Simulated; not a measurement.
**C: geometry relaxation (part 1 of 2)**

- system: C (slab, 2 atoms in the cell)
- method: DFT PBE+D3(BJ), scalar-relativistic, plane waves, PAW, no spin polarisation

The structure derives from a Materials Project entry. It belongs to a series of runs on one base structure; here: sheet relaxed with its cell in the plane. Figures and captions count atoms from 1; the log counts them from 0 in places.

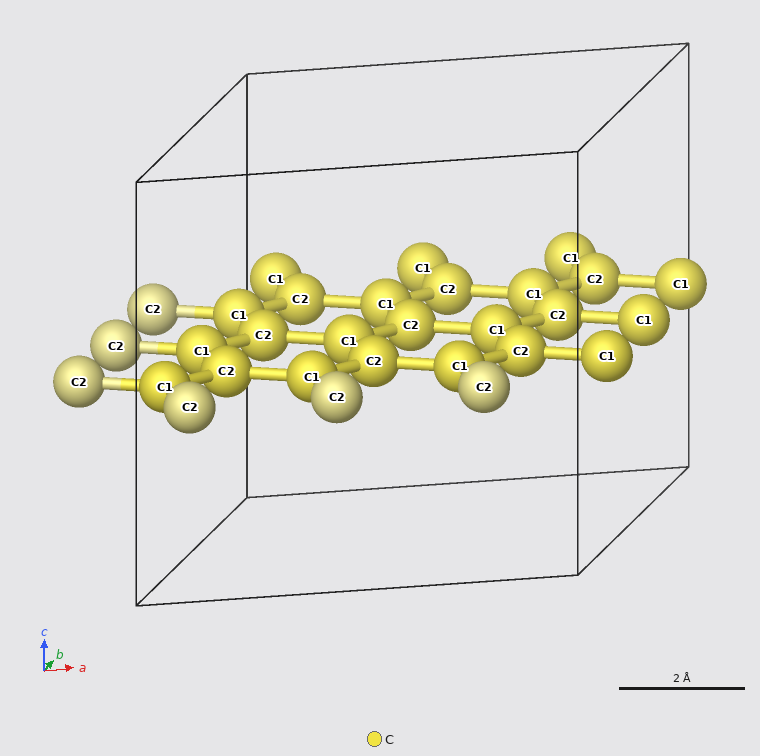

Fig. 1: The input geometry (ball-and-stick view of the 3 × 3 repeat of the cell, with the vacuum cut short, seen slightly off an axis; neighbours outside the cell are drawn fainter; atoms are numbered from 1 in the order of the input). Near neighbours in the crystal (not all of them lie inside the picture): C has 3 C at 1.42 Å.

## Input
```yaml
crystal:
  lattice:
    - [2.45645465, 0.0, 0.0]
    - [1.22811709, 2.12741577, 0.0]
    - [0.0, 0.0, 20.0006519836]
  atoms:
    - { symbol: C, position: [0.15745842, 0.15745842, 0.4999837009] }
    - { symbol: C, position: [0.49080768, 0.49080768, 0.5000162991] }
basis:
  ecutwfc: 600.0
  fft_grid_basis: typed
kpoints:
  mp_grid: { grid: [15, 15, 1] }
hamiltonian:
  xc: pbe
  dispersion: d3bj
  pseudopotentials: { kind: paw }
scf:
  occupations: { method: gaussian, width: 0.05 }
output:
  forces: true
  eigenvalues: true
  stress: true
efield:
  axis: 3
  dipole_correction: true
  ramp_width: 0.04
relax:
  adjacent_minimum: "off"
  f_tol: 0.02
  max_steps: 60
  cell: { fix: [c, alpha, beta], stress_tol: 0.05 }
```

Hardware: 2 threads of Arm Neoverse N1, 98 GiB of memory available, shared host.

Command:
```bash
dft run input.yaml --threads 2 --pin off --max-ram 4423MiB --backend cpu --events-out ev --progress --plain --runs-dir out
```

## Output
```
Engine: dft, aarch64-unknown-linux-gnu
Pseudopotentials: kind: paw
Pseudopotential: C, paw, valence charge 4, recommended cutoff 420 eV (normal), C.paw
Functional definition: PBE
  parameter kappa = 0.804
  parameter beta = 0.06672455060314922
  exchange = pbe_x(kappa = kappa, mu = beta*pi^2/3)
  correlation = pbe_c(beta = beta)
Crystal: 2 atoms, lattice volume = 104.521 Å³
Basis set: ecut = 600 eV, 3463 PW (Γ), exchange–correlation on 40×40×320 points (8 copies of the dense FFT grid, shifted against one another)
Bands: 8, of which v1, the nominal top of the filled ones, is band 4 counted from 1 (3 counted from 0)
Symmetry: 2 space group operations
k-points: 64 of 225 (time reversal used)
Non-local potential: C, projectors of the file, l = 0: 2, l = 1: 2, l = 2: 1
PAW form: soft (Blöchl's): semilocal exchange-correlation on the pseudo side does not see the compensation charge
PAW one-centre angular grid: C, 110 points (default); XC on 64 Gauss nodes
Initial density: superposition of atomic densities (neutral atoms: chi_scale 0, normalization atom), corrected by the library's trained network
Initial wavefunctions: pseudopotential atomic-orbital guess
Functional: x = pbe(κ = 0.804, μ = 0.2195149727645171), c = pbe(β = 0.06672455060314922)
SCF iter   1: F=—  HF=-502.063559 eV  |F-HF|=—  |Δ(HF+E_count)|=         —  Δρ=1.70e-3  dr2=2.64e-3  ethr=1.77e-3  p=0.000 e·Å  D=1.41e-14 V/Å  ΔV_dip=-0.00 eV  dr2_dipole=4.53e-11  V_vac-E_F(+/−)=4.31/4.31 eV  ⟨swp⟩=5.9  Hψ=4023  notcnv=0
efield: sawtooth ramp at fractional position 0.9800 (placed from the atoms, in the widest stretch of the axis that holds none; the zero of the levels goes with the place), width 0.0400; the density the first Hamiltonian is built on has a dipole p = 0.000 e·Å; the dipole correction subtracts the counter field D = 1.41e-14 V/Å, which shifts the + side's vacuum level by -0.00 eV against the − side's; the planar-averaged density in the ramp window peaks in size at 3.2e-6 e/Å³
preconditioner: auto → LDOS  [metal: Δε(μ)=0.000 eV  Ē_g=16.286 eV  σ=0.050 eV  W_gap=0.00  n_scr=10 (ndim 8)  ℏωp=10.3 eV  f_vac=0.785  D(μ)=0.40/eV (n_scr^D=4)  β→1.0]
SCF iter   2: F=—  HF=-502.063551 eV  |F-HF|=—  |Δ(HF+E_count)|=   8.73e-6  Δρ=3.35e-4  dr2=6.01e-5  ethr=3.30e-5  p=0.000 e·Å  D=5.60e-6 V/Å  ΔV_dip=-0.00 eV  dr2_dipole=6.14e-11  V_vac-E_F(+/−)=4.21/4.21 eV  ⟨swp⟩=3.4  Hψ=1743  notcnv=0
SCF iter   3: F=—  HF=-502.063640 eV  |F-HF|=—  |Δ(HF+E_count)|=   8.91e-5  Δρ=4.44e-5  dr2=2.60e-6  ethr=7.51e-7  p=-0.000 e·Å  D=-2.24e-7 V/Å  ΔV_dip=0.00 eV  dr2_dipole=3.63e-12  V_vac-E_F(+/−)=4.22/4.22 eV  ⟨swp⟩=2.0  Hψ=1052  notcnv=0
iter 4 did not close the SCF: its close was put off for the readings that it lacked (scf_convergence_deferred on its scf_iter line)
SCF iter   4: F=-502.063642 eV  HF=-502.063642 eV  |F-HF|=6.13e-7  |Δ(HF+E_count)|=   1.85e-6  Δρ=7.26e-6  dr2=4.52e-8  ethr=3.25e-8  p=0.000 e·Å  D=7.45e-7 V/Å  ΔV_dip=-0.00 eV  dr2_dipole=3.92e-12  V_vac-E_F(+/−)=4.21/4.21 eV  ⟨swp⟩=2.5  Hψ=878  notcnv=0
iter 5 did not close the SCF: its close was put off for the readings that it lacked (scf_convergence_deferred on its scf_iter line)
SCF iter   5: F=-502.063642 eV  HF=-502.063642 eV  |F-HF|=3.30e-8  |Δ(HF+E_count)|=   5.89e-7  Δρ=2.52e-6  dr2=5.21e-9  ethr=5.64e-10  p=-0.000 e·Å  D=-6.13e-7 V/Å  ΔV_dip=0.00 eV  dr2_dipole=2.22e-12  V_vac-E_F(+/−)=4.21/4.21 eV  ⟨swp⟩=2.2  Hψ=767  notcnv=0
iter 6 did not close the SCF: its close was put off until two iterations running show no level that it waits for move by more than its bar (scf_convergence_deferred on its scf_iter line)
SCF iter   6: F=-502.063642 eV  HF=-502.063642 eV  |F-HF|=3.14e-9  |Δ(HF+E_count)|=   3.23e-8  Δρ=7.29e-7  dr2=4.27e-10  ethr=6.51e-11  p=0.000 e·Å  D=1.38e-7 V/Å  ΔV_dip=-0.00 eV  dr2_dipole=1.23e-13  V_vac-E_F(+/−)=4.21/4.21 eV  ⟨swp⟩=5.2  Hψ=2986  notcnv=0
iter 7 did not close the SCF: its close was put off until two iterations running show no level that it waits for move by more than its bar (scf_convergence_deferred on its scf_iter line)
SCF iter   7: F=-502.063642 eV  HF=-502.063642 eV  |F-HF|=4.44e-10  |Δ(HF+E_count)|=   2.91e-9  Δρ=1.17e-7  dr2=1.13e-11  ethr=5.34e-12  p=0.000 e·Å  D=3.95e-8 V/Å  ΔV_dip=-0.00 eV  dr2_dipole=1.04e-14  V_vac-E_F(+/−)=4.21/4.21 eV  ⟨swp⟩=2.8  Hψ=2283  notcnv=0
SCF iter   8: F=-502.063642 eV  HF=-502.063642 eV  |F-HF|=1.96e-11  |Δ(HF+E_count)|=  4.28e-10  Δρ=1.20e-8  dr2=1.17e-13  ethr=1.00e-12  p=-0.000 e·Å  D=-1.14e-8 V/Å  ΔV_dip=0.00 eV  dr2_dipole=3.58e-16  V_vac-E_F(+/−)=4.21/4.21 eV  ⟨swp⟩=2.3  Hψ=1949  notcnv=0
SCF 1 converged in 8 iterations: F = -502.063642 eV  dr2 = 1.17e-13
  greatest PAW one-centre occupation: 0.675 electrons in one spin orbital (limit 2), on the C atom at site 0 (counted from 0), in its partial waves of l = 0
relax step   1: F+E_penalty+E_count = -502.06364218 eV  Δ(F+E_penalty+E_count) = +0.000e0 eV  max|allowed force component| = 1.094e-2 eV/Å  Δτ_max = 0.0000 Å  P = +0.548 GPa  Ω = 104.521 Å³  fix = [c, alpha, beta]  reactions: c -0.001 GPa; alpha +0.000, beta +0.000 GPa/rad  (8 SCF iters, dr2 threshold 1.00e-7 eV, accepted)
Crystal: 2 atoms, lattice volume = 105.032 Å³
Initial density: handed on by an earlier stage of this run
Initial wavefunctions: those handed on with the density
iter 1 solved again at ethr=6.38e-6 eV; its pass at ethr=3.10e-3 eV (dr2=5.10e-4 eV) is discarded
SCF iter   1: F=—  HF=-502.065616 eV  |F-HF|=—  |Δ(HF+E_count)|=         —  Δρ=6.62e-4  dr2=5.11e-4  ethr=6.38e-6  p=-0.000 e·Å  D=-1.14e-8 V/Å  ΔV_dip=0.00 eV  dr2_dipole=1.98e-15  V_vac-E_F(+/−)=4.18/4.18 eV  ⟨swp⟩=2.4  Hψ=3911  notcnv=0
efield: sawtooth ramp at fractional position 0.9800 (handed on by an earlier solve), width 0.0400; the density the first Hamiltonian is built on has a dipole p = -0.000 e·Å; the dipole correction subtracts the counter field D = -1.14e-8 V/Å, which shifts the + side's vacuum level by +0.00 eV against the − side's; the planar-averaged density in the ramp window peaks in size at 3.4e-8 e/Å³
preconditioner: auto → LDOS  [metal: Δε(μ)=0.000 eV  Ē_g=16.177 eV  σ=0.050 eV  W_gap=0.00  n_scr=10 (ndim 8)  ℏωp=10.2 eV  f_vac=0.796  D(μ)=0.40/eV (n_scr^D=4)  β→1.0]
SCF iter   2: F=—  HF=-502.065361 eV  |F-HF|=—  |Δ(HF+E_count)|=   2.56e-4  Δρ=2.05e-4  dr2=2.15e-5  ethr=6.38e-6  p=-0.000 e·Å  D=-2.89e-8 V/Å  ΔV_dip=0.00 eV  dr2_dipole=2.15e-15  V_vac-E_F(+/−)=4.24/4.24 eV  ⟨swp⟩=2.0  Hψ=1016  notcnv=0
SCF iter   3: F=—  HF=-502.065383 eV  |F-HF|=—  |Δ(HF+E_count)|=   2.27e-5  Δρ=2.31e-5  dr2=5.37e-7  ethr=2.68e-7  p=0.000 e·Å  D=1.88e-8 V/Å  ΔV_dip=-0.00 eV  dr2_dipole=1.59e-15  V_vac-E_F(+/−)=4.23/4.23 eV  ⟨swp⟩=2.0  Hψ=1010  notcnv=0
iter 4 did not close the SCF: its close was put off until two iterations running show no level that it waits for move by more than its bar (scf_convergence_deferred on its scf_iter line)
SCF iter   4: F=-502.065385 eV  HF=-502.065385 eV  |F-HF|=7.87e-8  |Δ(HF+E_count)|=   1.45e-6  Δρ=2.32e-6  dr2=3.84e-9  ethr=2.50e-9  p=-0.000 e·Å  D=-6.79e-9 V/Å  ΔV_dip=0.00 eV  dr2_dipole=7.96e-16  V_vac-E_F(+/−)=4.23/4.23 eV  ⟨swp⟩=9.2  Hψ=3372  notcnv=0
iter 5 did not close the SCF: its close was put off until two iterations running show no level that it waits for move by more than its bar (scf_convergence_deferred on its scf_iter line)
SCF iter   5: F=-502.065385 eV  HF=-502.065385 eV  |F-HF|=3.40e-9  |Δ(HF+E_count)|=   7.60e-8  Δρ=7.61e-7  dr2=4.98e-10  ethr=4.80e-11  p=0.000 e·Å  D=1.03e-8 V/Å  ΔV_dip=-0.00 eV  dr2_dipole=6.00e-16  V_vac-E_F(+/−)=4.23/4.23 eV  ⟨swp⟩=3.9  Hψ=2741  notcnv=0
iter 6 did not close the SCF: its close was put off until two iterations running show no level that it waits for move by more than its bar (scf_convergence_deferred on its scf_iter line)
SCF iter   6: F=-502.065385 eV  HF=-502.065385 eV  |F-HF|=4.13e-10  |Δ(HF+E_count)|=   3.24e-9  Δρ=1.14e-7  dr2=8.72e-12  ethr=6.22e-12  p=-0.000 e·Å  D=-3.41e-10 V/Å  ΔV_dip=0.00 eV  dr2_dipole=2.27e-18  V_vac-E_F(+/−)=4.23/4.23 eV  ⟨swp⟩=2.9  Hψ=2412  notcnv=0
SCF iter   7: F=-502.065385 eV  HF=-502.065385 eV  |F-HF|=2.13e-11  |Δ(HF+E_count)|=  3.97e-10  Δρ=1.45e-8  dr2=1.52e-13  ethr=1.00e-12  p=-0.000 e·Å  D=-8.38e-11 V/Å  ΔV_dip=0.00 eV  dr2_dipole=1.65e-19  V_vac-E_F(+/−)=4.23/4.23 eV  ⟨swp⟩=1.8  Hψ=1784  notcnv=0
SCF 2 converged in 7 iterations: F = -502.065385 eV  dr2 = 1.52e-13
  greatest PAW one-centre occupation: 0.673 electrons in one spin orbital (limit 2), on the C atom at site 1 (counted from 0), in its partial waves of l = 0
relax step   2: F+E_penalty+E_count = -502.06538481 eV  Δ(F+E_penalty+E_count) = -1.743e-3 eV  max|allowed force component| = 2.889e-3 eV/Å  Δτ_max = 0.0004 Å  P = +0.191 GPa  Ω = 105.032 Å³  energy of the carried Pulay correction = -2.591e-5 eV  fix = [c, alpha, beta]  reactions: c -0.001 GPa; alpha -0.000, beta -0.000 GPa/rad  (7 SCF iters, dr2 threshold 2.00e-7 eV, accepted)
Crystal: 2 atoms, lattice volume = 105.308 Å³
iter 1 solved again at ethr=1.83e-6 eV; its pass at ethr=3.10e-3 eV (dr2=1.46e-4 eV) is discarded
```

Time and hardware: the run behind this (2 atoms in its input) needed 82 s on 2 threads of Arm Neoverse N1. The machine was shared with other jobs. The program was a development build.
